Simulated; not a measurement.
# CoGe (doublet): PBE, r2SCAN, PBE0, B3LYP, wB97M-V, B2PLYP, RPA-PBE over vertical spin and charge gaps, def2-TZVPP

How well do these functionals follow the top wave-function level for CoGe (doublet) over vertical spin and charge gaps?

Computed with an electronic-structure code, Gaussian basis. Level: def2-TZVPP, all electrons in the functionals, frozen cores in the correlation of double hybrids and RPA.

Plan: PBE, r2SCAN, PBE0, B3LYP, wB97M-V, B2PLYP, RPA-PBE, at charge 0, doublet; charge 0, quartet; charge 1, singlet; charge 1, triplet (not every functional at every point).

6 further runs of the same task are left out: 6 set aside as unsound or not needed.

## (1) The system

The geometry is a PBE0/def2-TZVP stationary point (not a proven minimum). No spin-orbit coupling is included. The filled d shell of Ge may be among the frozen orbitals whatever the setting's name suggests; the logs give the count.

2 atoms, charge 0, spin multiplicity 2.

Atoms are counted from 1 here; the program's logs count them from 0.

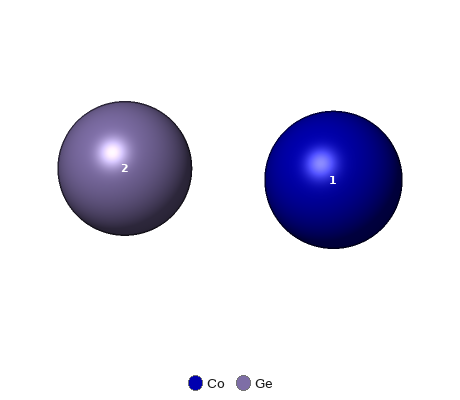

The geometry (cobalt blue, germanium purple); atoms are numbered from 1 in the order of the file.

No dispersion term is added; wB97M-V holds VV10 nonlocal correlation. B3LYP takes the VWN-RPA correlation.

The geometry shown and the zero of energy belong to the point charge 0, doublet. The yardstick, UCCSD(T), and other wave-function levels (R restricted, U unrestricted, valence and pair active spaces) come from earlier runs.

## (2) PBE, charge 0, doublet

Contents of in.yaml:

```yaml
crystal:
  periodic: [false, false, false]
  atoms:
    - {symbol: Co, position_ang: [0.000000, 0.000000, 0.000000]}
    - {symbol: Ge, position_ang: [0.000000, 0.000000, 2.243000]}
basis:
  gaussian: {orbitals: def2-TZVPP}
magnetization: {spin_polarized: true, initial_magnetization: 1}
hamiltonian: {xc: {name: PBE}}
output: {orbitals: {seedname: orbitals}}
```

Run with:

```bash
dft run in.yaml --threads 2 --pin off --events-out ev --progress --plain --max-ram 24576MiB --backend cuda --devices 0, --max-vram 18GiB
```

The log of the run:

```text
Functional definition: PBE
  name "PBE"
  cite "Perdew, Burke & Ernzerhof, Phys. Rev. Lett. 77, 3865 (1996) doi:10.1103/PhysRevLett.77.3865"
  parent pbe
  parameter kappa = 0.804
  parameter beta = 0.06672455060314922
  exchange = pbe_x(kappa = kappa, mu = beta*pi^2/3)
  correlation = pbe_c(beta = beta)
844 factors; their error is unknown
mean field evaluation 1: about -94073.8503 eV, gradient 1.5e2 eV
mean field evaluation 2: about -93262.1770 eV, gradient 3.9e2 eV
mean field evaluation 4: about -93429.7390 eV, gradient 2.8e2 eV
mean field evaluation 8: about -94094.8711 eV, gradient 7.5e1 eV
mean field evaluation 16: about -94129.6742 eV, gradient 1.6e0 eV
mean field evaluation 32: about -94038.8905 eV, gradient 1.3e2 eV
mean field evaluation 64: about -94125.4552 eV, gradient 1.0e1 eV
mean field evaluation 96: about -94126.7224 eV, gradient 6.2e0 eV
mean field evaluation 128: about -94129.0524 eV, gradient 1.5e1 eV
mean field evaluation 160: about -94128.0929 eV, gradient 4.8e-3 eV
mean field evaluation 192: about -94129.0188 eV, gradient 2.4e0 eV
mean field evaluation 224: about -94129.5585 eV, gradient 3.3e0 eV
mean field evaluation 256: about -94129.6499 eV, gradient 1.7e0 eV
mean field evaluation 288: about -94128.9994 eV, gradient 6.2e-1 eV
mean field evaluation 320: about -94128.6585 eV, gradient 4.2e0 eV
mean field -94129.67287541 eV, -3459.2016747873 hartree, gradient 1.3e-5 eV, S^2 1.345928; 19 other end points of the search recorded, 0 dependent functions left out
reference -94129.67290422 eV, -3459.2016758462 hartree; 30, 29 occupied and 82, 83 virtual orbitals, 844 factors
Total energy: -94129.67290422 eV, -3459.2016758462 hartree
```

Run time: 17 s. Hardware: 1 × H100 (card shared with other runs) with 2 threads of AMD EPYC 7R13, shared host; peak host memory 0.81 GiB.

From the report: ⟨S²⟩ of the determinant 1.346 (pure doublet: 0.75). The determinant is far from a pure spin state, so its energy mixes those of several spin states (harmless only where they are near-degenerate, as at dissociation).

## (3) PBE, charge 0, quartet

Edit in.yaml of step 2 so:

```diff
@@ -7,3 +7,3 @@
   gaussian: {orbitals: def2-TZVPP}
-magnetization: {spin_polarized: true, initial_magnetization: 1}
+magnetization: {spin_polarized: true, initial_magnetization: 3}
 hamiltonian: {xc: {name: PBE}}
```

Same command.

The log of the run (excerpt; [...] marks lines left out):

```text
Functional definition: PBE
  name "PBE"
  cite "Perdew, Burke & Ernzerhof, Phys. Rev. Lett. 77, 3865 (1996) doi:10.1103/PhysRevLett.77.3865"
  parent pbe
[...]
844 factors; their error is unknown
[...]
mean field -94129.14320687 eV, -3459.1822098276 hartree, gradient 2.6e-6 eV, S^2 3.832837; 16 other end points of the search recorded, 0 dependent functions left out
reference -94129.14323910 eV, -3459.1822110120 hartree; 31, 28 occupied and 81, 84 virtual orbitals, 844 factors
Total energy: -94129.14323910 eV, -3459.1822110120 hartree
```

Run time: 52 s. Hardware: 1 × H100 (card shared with other runs) with 2 threads of AMD EPYC 7R13, shared host; peak host memory 0.79 GiB.

From the report: ⟨S²⟩ of the determinant 3.833 (pure quartet: 3.75).

From charge 0, doublet: +51.1 kJ/mol.

## (4) PBE, charge 1, singlet

Edit in.yaml of step 3 so:

```diff
@@ -7,3 +7,4 @@
   gaussian: {orbitals: def2-TZVPP}
-magnetization: {spin_polarized: true, initial_magnetization: 3}
+total_charge: 1
+magnetization: {spin_polarized: true, initial_magnetization: 0}
 hamiltonian: {xc: {name: PBE}}
```

Run with:

```bash
dft run in.yaml --threads 1 --pin off --events-out ev --progress --plain --max-ram 4096MiB --backend cpu
```

The log of the run (excerpt; [...] marks lines left out):

```text
Functional definition: PBE
  name "PBE"
  cite "Perdew, Burke & Ernzerhof, Phys. Rev. Lett. 77, 3865 (1996) doi:10.1103/PhysRevLett.77.3865"
  parent pbe
[...]
844 factors; their error is unknown
[...]
mean field -94122.12226742 eV, -3458.9241950617 hartree, gradient 2.7e-6 eV, S^2 1.258676; 23 other end points of the search recorded, 0 dependent functions left out
reference -94122.12230777 eV, -3458.9241965447 hartree; 29, 29 occupied and 83, 83 virtual orbitals, 844 factors
Total energy: -94122.12230777 eV, -3458.9241965447 hartree
```

Run time: 53 s. Hardware: 1 thread of AMD EPYC 7R13, shared host; peak memory 0.28 GiB.

From the report: ⟨S²⟩ of the determinant 1.259 (pure singlet: 0.00). The determinant is far from a pure spin state, so its energy mixes those of several spin states (harmless only where they are near-degenerate, as at dissociation).

From charge 0, doublet: +728.5 kJ/mol.

## (5) r2SCAN, charge 0, doublet

Contents of in.yaml:

```yaml
crystal:
  periodic: [false, false, false]
  atoms:
    - {symbol: Co, position_ang: [0.000000, 0.000000, 0.000000]}
    - {symbol: Ge, position_ang: [0.000000, 0.000000, 2.243000]}
basis:
  gaussian: {orbitals: def2-TZVPP}
magnetization: {spin_polarized: true, initial_magnetization: 1}
hamiltonian: {xc: {name: r2SCAN}}
```

Run with:

```bash
dft run in.yaml --threads 2 --pin off --events-out ev --progress --plain --max-ram 24576MiB --backend cuda --devices 0, --max-vram 18GiB
```

The log of the run (excerpt; [...] marks lines left out):

```text
Functional definition: r2SCAN
  name "r2SCAN"
  cite "Furness, Kaplan, Ning, Perdew & Sun, J. Phys. Chem. Lett. 11, 8208 (2020) doi:10.1021/acs.jpclett.0c02405"
  cite "Furness, Kaplan, Ning, Perdew & Sun, J. Phys. Chem. Lett. 11, 9248 (2020) doi:10.1021/acs.jpclett.0c03077"
  parent r2scan
[...]
844 factors; their error is unknown
[...]
mean field -94143.43970220 eV, -3459.7075963407 hartree, gradient 7.5e-6 eV, S^2 1.787645; 19 other end points of the search recorded, 0 dependent functions left out
reference -94143.43971633 eV, -3459.7075968597 hartree; 30, 29 occupied and 82, 83 virtual orbitals, 844 factors
Total energy: -94143.43971633 eV, -3459.7075968597 hartree
```

Wall time 22 s (1 × H100 (card shared with other runs) with 2 threads of AMD EPYC 7R13, shared host); peak host memory 0.82 GiB.

From the report: ⟨S²⟩ of the determinant 1.788 (pure doublet: 0.75). The determinant is far from a pure spin state, so its energy mixes those of several spin states (harmless only where they are near-degenerate, as at dissociation).

## (6) r2SCAN, charge 0, quartet

Edit in.yaml of step 5 so:

```diff
@@ -7,3 +7,3 @@
   gaussian: {orbitals: def2-TZVPP}
-magnetization: {spin_polarized: true, initial_magnetization: 1}
+magnetization: {spin_polarized: true, initial_magnetization: 3}
 hamiltonian: {xc: {name: r2SCAN}}
```

Same command.

The log of the run (excerpt; [...] marks lines left out):

```text
Functional definition: r2SCAN
  name "r2SCAN"
  cite "Furness, Kaplan, Ning, Perdew & Sun, J. Phys. Chem. Lett. 11, 8208 (2020) doi:10.1021/acs.jpclett.0c02405"
  cite "Furness, Kaplan, Ning, Perdew & Sun, J. Phys. Chem. Lett. 11, 9248 (2020) doi:10.1021/acs.jpclett.0c03077"
  parent r2scan
[...]
844 factors; their error is unknown
[...]
mean field -94143.11623187 eV, -3459.6957090251 hartree, gradient 5.6e-6 eV, S^2 3.958169; 13 other end points of the search recorded, 0 dependent functions left out
reference -94143.11624564 eV, -3459.6957095312 hartree; 31, 28 occupied and 81, 84 virtual orbitals, 844 factors
Total energy: -94143.11624564 eV, -3459.6957095312 hartree
```

It took 32 s on 1 × H100 (card shared with other runs) with 2 threads of AMD EPYC 7R13, shared host; peak host memory 0.82 GiB.

From the report: ⟨S²⟩ of the determinant 3.958 (pure quartet: 3.75).

From charge 0, doublet: +31.2 kJ/mol.

## (7) r2SCAN, charge 1, singlet

Edit in.yaml of step 6 so:

```diff
@@ -7,3 +7,4 @@
   gaussian: {orbitals: def2-TZVPP}
-magnetization: {spin_polarized: true, initial_magnetization: 3}
+total_charge: 1
+magnetization: {spin_polarized: true, initial_magnetization: 0}
 hamiltonian: {xc: {name: r2SCAN}}
```

Run with:

```bash
dft run in.yaml --threads 1 --pin off --events-out ev --progress --plain --max-ram 4096MiB --backend cpu
```

The log of the run (excerpt; [...] marks lines left out):

```text
Functional definition: r2SCAN
  name "r2SCAN"
  cite "Furness, Kaplan, Ning, Perdew & Sun, J. Phys. Chem. Lett. 11, 8208 (2020) doi:10.1021/acs.jpclett.0c02405"
  cite "Furness, Kaplan, Ning, Perdew & Sun, J. Phys. Chem. Lett. 11, 9248 (2020) doi:10.1021/acs.jpclett.0c03077"
  parent r2scan
[...]
844 factors; their error is unknown
[...]
mean field -94135.81777213 eV, -3459.4274955767 hartree, gradient 1.7e-5 eV, S^2 1.688390; 17 other end points of the search recorded, 0 dependent functions left out
reference -94135.81778895 eV, -3459.4274961948 hartree; 29, 29 occupied and 83, 83 virtual orbitals, 844 factors
Total energy: -94135.81778895 eV, -3459.4274961948 hartree
```

It took 75 s on 1 thread of AMD EPYC 7R13, shared host; peak memory 0.32 GiB.

From the report: ⟨S²⟩ of the determinant 1.688 (pure singlet: 0.00). The determinant is far from a pure spin state, so its energy mixes those of several spin states (harmless only where they are near-degenerate, as at dissociation).

From charge 0, doublet: +735.4 kJ/mol.

## (8) PBE0, charge 0, doublet

Contents of in.yaml:

```yaml
crystal:
  periodic: [false, false, false]
  atoms:
    - {symbol: Co, position_ang: [0.000000, 0.000000, 0.000000]}
    - {symbol: Ge, position_ang: [0.000000, 0.000000, 2.243000]}
basis:
  gaussian: {orbitals: def2-TZVPP}
magnetization: {spin_polarized: true, initial_magnetization: 1}
hamiltonian: {xc: {name: PBE0}}
output: {orbitals: {seedname: orbitals}}
```

Run with:

```bash
dft run in.yaml --threads 2 --pin off --events-out ev --progress --plain --max-ram 24576MiB --backend cuda --devices 0, --max-vram 18GiB
```

The log of the run (excerpt; [...] marks lines left out):

```text
Functional definition: PBE0
  name "PBE0"
  cite "Adamo & Barone, J. Chem. Phys. 110, 6158 (1999) doi:10.1063/1.478522"
  cite "Perdew, Burke & Ernzerhof, Phys. Rev. Lett. 77, 3865 (1996) doi:10.1103/PhysRevLett.77.3865"
  parent pbe
[...]
778 factors; integrals over basis functions are off by at most 1.2e-3 eV
[...]
mean field -94130.38025659 eV, -3459.2276705664 hartree, gradient 2.3e-6 eV, S^2 1.908497; 18 other end points of the search recorded, 0 dependent functions left out
reference -94130.38027861 eV, -3459.2276713754 hartree; 30, 29 occupied and 82, 83 virtual orbitals, 778 factors
Total energy: -94130.38027861 eV, -3459.2276713754 hartree
```

Run time: 30 s. Hardware: 1 × H100 (card shared with other runs) with 2 threads of AMD EPYC 7R13, shared host; peak host memory 0.78 GiB.

From the report: ⟨S²⟩ of the determinant 1.908 (pure doublet: 0.75). The determinant is far from a pure spin state, so its energy mixes those of several spin states (harmless only where they are near-degenerate, as at dissociation).

## (9) PBE0, charge 0, quartet

Edit in.yaml of step 8 so:

```diff
@@ -7,3 +7,3 @@
   gaussian: {orbitals: def2-TZVPP}
-magnetization: {spin_polarized: true, initial_magnetization: 1}
+magnetization: {spin_polarized: true, initial_magnetization: 3}
 hamiltonian: {xc: {name: PBE0}}
```

The command is unchanged.

The log of the run (excerpt; [...] marks lines left out):

```text
Functional definition: PBE0
  name "PBE0"
  cite "Adamo & Barone, J. Chem. Phys. 110, 6158 (1999) doi:10.1063/1.478522"
  cite "Perdew, Burke & Ernzerhof, Phys. Rev. Lett. 77, 3865 (1996) doi:10.1103/PhysRevLett.77.3865"
  parent pbe
[...]
778 factors; integrals over basis functions are off by at most 1.2e-3 eV
[...]
mean field -94130.09402230 eV, -3459.2171516503 hartree, gradient 8.7e-6 eV, S^2 3.867600; 3 other end points of the search recorded, 0 dependent functions left out
reference -94130.09404592 eV, -3459.2171525181 hartree; 31, 28 occupied and 81, 84 virtual orbitals, 778 factors
Total energy: -94130.09404592 eV, -3459.2171525181 hartree
```

Run time: 17 s. Hardware: 1 × H100 (card shared with other runs) with 2 threads of AMD EPYC 7R13, shared host; peak host memory 0.78 GiB.

From the report: ⟨S²⟩ of the determinant 3.868 (pure quartet: 3.75).

From charge 0, doublet: +27.6 kJ/mol.

## (10) PBE0, charge 1, singlet

Edit in.yaml of step 9 so:

```diff
@@ -7,3 +7,4 @@
   gaussian: {orbitals: def2-TZVPP}
-magnetization: {spin_polarized: true, initial_magnetization: 3}
+total_charge: 1
+magnetization: {spin_polarized: true, initial_magnetization: 0}
 hamiltonian: {xc: {name: PBE0}}
```

Run with:

```bash
dft run in.yaml --threads 1 --pin off --events-out ev --progress --plain --max-ram 4096MiB --backend cpu
```

The log of the run (excerpt; [...] marks lines left out):

```text
Functional definition: PBE0
  name "PBE0"
  cite "Adamo & Barone, J. Chem. Phys. 110, 6158 (1999) doi:10.1063/1.478522"
  cite "Perdew, Burke & Ernzerhof, Phys. Rev. Lett. 77, 3865 (1996) doi:10.1103/PhysRevLett.77.3865"
  parent pbe
[...]
776 factors; integrals over basis functions are off by at most 1.2e-3 eV
[...]
mean field -94122.59749597 eV, -3458.9416593889 hartree, gradient 7.4e-6 eV, S^2 1.012277; 4 other end points of the search recorded, 0 dependent functions left out
reference -94122.59752184 eV, -3458.9416603397 hartree; 29, 29 occupied and 83, 83 virtual orbitals, 776 factors
Total energy: -94122.59752184 eV, -3458.9416603397 hartree
```

It took 28 s on 1 thread of AMD EPYC 7R13, shared host; peak memory 0.34 GiB.

From the report: ⟨S²⟩ of the determinant 1.012 (pure singlet: 0.00). The determinant is far from a pure spin state, so its energy mixes those of several spin states (harmless only where they are near-degenerate, as at dissociation).

From charge 0, doublet: +750.9 kJ/mol.

## (11) B3LYP, charge 0, doublet

Contents of in.yaml:

```yaml
crystal:
  periodic: [false, false, false]
  atoms:
    - {symbol: Co, position_ang: [0.000000, 0.000000, 0.000000]}
    - {symbol: Ge, position_ang: [0.000000, 0.000000, 2.243000]}
basis:
  gaussian: {orbitals: def2-TZVPP}
magnetization: {spin_polarized: true, initial_magnetization: 1}
hamiltonian: {xc: {name: B3LYP}}
```

Run with:

```bash
dft run in.yaml --threads 2 --pin off --events-out ev --progress --plain --max-ram 24576MiB --backend cuda --devices 0, --max-vram 18GiB
```

The log of the run (excerpt; [...] marks lines left out):

```text
Functional definition: B3LYP
  name "B3LYP"
  cite "Stephens, Devlin, Chabalowski & Frisch, J. Phys. Chem. 98, 11623 (1994) doi:10.1021/j100096a001"
  cite "Becke, Phys. Rev. A 38, 3098 (1988) doi:10.1103/PhysRevA.38.3098"
  cite "Lee, Yang & Parr, Phys. Rev. B 37, 785 (1988) doi:10.1103/PhysRevB.37.785"
  cite "Vosko, Wilk & Nusair, Can. J. Phys. 58, 1200 (1980) doi:10.1139/p80-159"
[...]
778 factors; integrals over basis functions are off by at most 1.2e-3 eV
[...]
mean field -94146.38684545 eV, -3459.8159018573 hartree, gradient 1.4e-5 eV, S^2 1.722405; 14 other end points of the search recorded, 0 dependent functions left out
reference -94146.38702266 eV, -3459.8159083698 hartree; 30, 29 occupied and 82, 83 virtual orbitals, 778 factors
Total energy: -94146.38702266 eV, -3459.8159083698 hartree
```

It took 18 s on 1 × H100 (card shared with other runs) with 2 threads of AMD EPYC 7R13, shared host; peak host memory 0.79 GiB.

From the report: ⟨S²⟩ of the determinant 1.722 (pure doublet: 0.75). The determinant is far from a pure spin state, so its energy mixes those of several spin states (harmless only where they are near-degenerate, as at dissociation).

## (12) B3LYP, charge 0, quartet

Edit in.yaml of step 11 so:

```diff
@@ -7,3 +7,3 @@
   gaussian: {orbitals: def2-TZVPP}
-magnetization: {spin_polarized: true, initial_magnetization: 1}
+magnetization: {spin_polarized: true, initial_magnetization: 3}
 hamiltonian: {xc: {name: B3LYP}}
```

Same command.

The log of the run (excerpt; [...] marks lines left out):

```text
Functional definition: B3LYP
  name "B3LYP"
  cite "Stephens, Devlin, Chabalowski & Frisch, J. Phys. Chem. 98, 11623 (1994) doi:10.1021/j100096a001"
  cite "Becke, Phys. Rev. A 38, 3098 (1988) doi:10.1103/PhysRevA.38.3098"
  cite "Lee, Yang & Parr, Phys. Rev. B 37, 785 (1988) doi:10.1103/PhysRevB.37.785"
  cite "Vosko, Wilk & Nusair, Can. J. Phys. 58, 1200 (1980) doi:10.1139/p80-159"
[...]
778 factors; integrals over basis functions are off by at most 1.2e-3 eV
[...]
mean field -94146.07140902 eV, -3459.8043097823 hartree, gradient 4.8e-6 eV, S^2 3.832790; 4 other end points of the search recorded, 0 dependent functions left out
reference -94146.07159060 eV, -3459.8043164551 hartree; 31, 28 occupied and 81, 84 virtual orbitals, 778 factors
Total energy: -94146.07159060 eV, -3459.8043164551 hartree
```

Run time: 25 s. Hardware: 1 × H100 (card shared with other runs) with 2 threads of AMD EPYC 7R13, shared host; peak host memory 0.77 GiB.

From the report: ⟨S²⟩ of the determinant 3.833 (pure quartet: 3.75).

From charge 0, doublet: +30.4 kJ/mol.

## (13) B3LYP, charge 1, singlet

Edit in.yaml of step 12 so:

```diff
@@ -7,3 +7,4 @@
   gaussian: {orbitals: def2-TZVPP}
-magnetization: {spin_polarized: true, initial_magnetization: 3}
+total_charge: 1
+magnetization: {spin_polarized: true, initial_magnetization: 0}
 hamiltonian: {xc: {name: B3LYP}}
```

Run with:

```bash
dft run in.yaml --threads 1 --pin off --events-out ev --progress --plain --max-ram 4096MiB --backend cpu
```

The log of the run (excerpt; [...] marks lines left out):

```text
Functional definition: B3LYP
  name "B3LYP"
  cite "Stephens, Devlin, Chabalowski & Frisch, J. Phys. Chem. 98, 11623 (1994) doi:10.1021/j100096a001"
  cite "Becke, Phys. Rev. A 38, 3098 (1988) doi:10.1103/PhysRevA.38.3098"
  cite "Lee, Yang & Parr, Phys. Rev. B 37, 785 (1988) doi:10.1103/PhysRevB.37.785"
  cite "Vosko, Wilk & Nusair, Can. J. Phys. 58, 1200 (1980) doi:10.1139/p80-159"
[...]
776 factors; integrals over basis functions are off by at most 1.2e-3 eV
[...]
mean field -94138.63076156 eV, -3459.5308710317 hartree, gradient 5.8e-6 eV, S^2 1.016423; 6 other end points of the search recorded, 0 dependent functions left out
reference -94138.63095223 eV, -3459.5308780384 hartree; 29, 29 occupied and 83, 83 virtual orbitals, 776 factors
Total energy: -94138.63095223 eV, -3459.5308780384 hartree
```

Wall time 31 s (1 thread of AMD EPYC 7R13, shared host); peak memory 0.34 GiB.

From the report: ⟨S²⟩ of the determinant 1.016 (pure singlet: 0.00). The determinant is far from a pure spin state, so its energy mixes those of several spin states (harmless only where they are near-degenerate, as at dissociation).

From charge 0, doublet: +748.3 kJ/mol.

## (14) wB97M-V, charge 0, doublet

Contents of in.yaml:

```yaml
crystal:
  periodic: [false, false, false]
  atoms:
    - {symbol: Co, position_ang: [0.000000, 0.000000, 0.000000]}
    - {symbol: Ge, position_ang: [0.000000, 0.000000, 2.243000]}
basis:
  gaussian: {orbitals: def2-TZVPP}
magnetization: {spin_polarized: true, initial_magnetization: 1}
hamiltonian: {xc: {name: wB97M-V}}
output: {orbitals: {seedname: orbitals}}
```

Run with:

```bash
dft run in.yaml --threads 2 --pin off --events-out ev --progress --plain --max-ram 24576MiB --backend cuda --devices 0, --max-vram 18GiB
```

The log of the run (excerpt; [...] marks lines left out):

```text
Functional definition: wB97M-V
  name "wB97M-V"
  cite "Mardirossian & Head-Gordon, J. Chem. Phys. 144, 214110 (2016) doi:10.1063/1.4952647"
  cite "Becke, J. Chem. Phys. 107, 8554 (1997) doi:10.1063/1.475007"
  cite "Vydrov & Van Voorhis, J. Chem. Phys. 133, 244103 (2010) doi:10.1063/1.3521275"
  # Of w^i u^j: cxij and so on, Table III.
[...]
  gx(w, u) = 1 - cx + cx01*u + cx10*w
  gss(w, u) = css00 + css04*u^4 + css10*w + css20*w^2 + css43*w^4*u^3
  gos(w, u) = cos00 + cos10*w + (cos20 + cos21*u)*w^2 + (cos60 + cos61*u)*w^6
[...]
      + integral(e_c_pw_mod_opposite_spin*gos(b97_w_opposite, b97_u_opposite)) + vv10(b, c)
778 factors; integrals over basis functions are off by at most 1.2e-3 eV
124 factors; integrals over basis functions are off by at most 9.8e-5 eV
[...]
mean field -94138.42782290 eV, -3459.5234131734 hartree, gradient 1.6e-5 eV, S^2 1.681403; 11 other end points of the search recorded, 0 dependent functions left out
reference -94138.42785685 eV, -3459.5234144210 hartree; 30, 29 occupied and 82, 83 virtual orbitals, 778 factors
Total energy: -94138.42785685 eV, -3459.5234144210 hartree
```

It took 20 s on 1 × H100 (card shared with other runs) with 2 threads of AMD EPYC 7R13, shared host; peak host memory 0.87 GiB.

From the report: ⟨S²⟩ of the determinant 1.681 (pure doublet: 0.75). The determinant is far from a pure spin state, so its energy mixes those of several spin states (harmless only where they are near-degenerate, as at dissociation).

(Continued in part 2 of 2.)
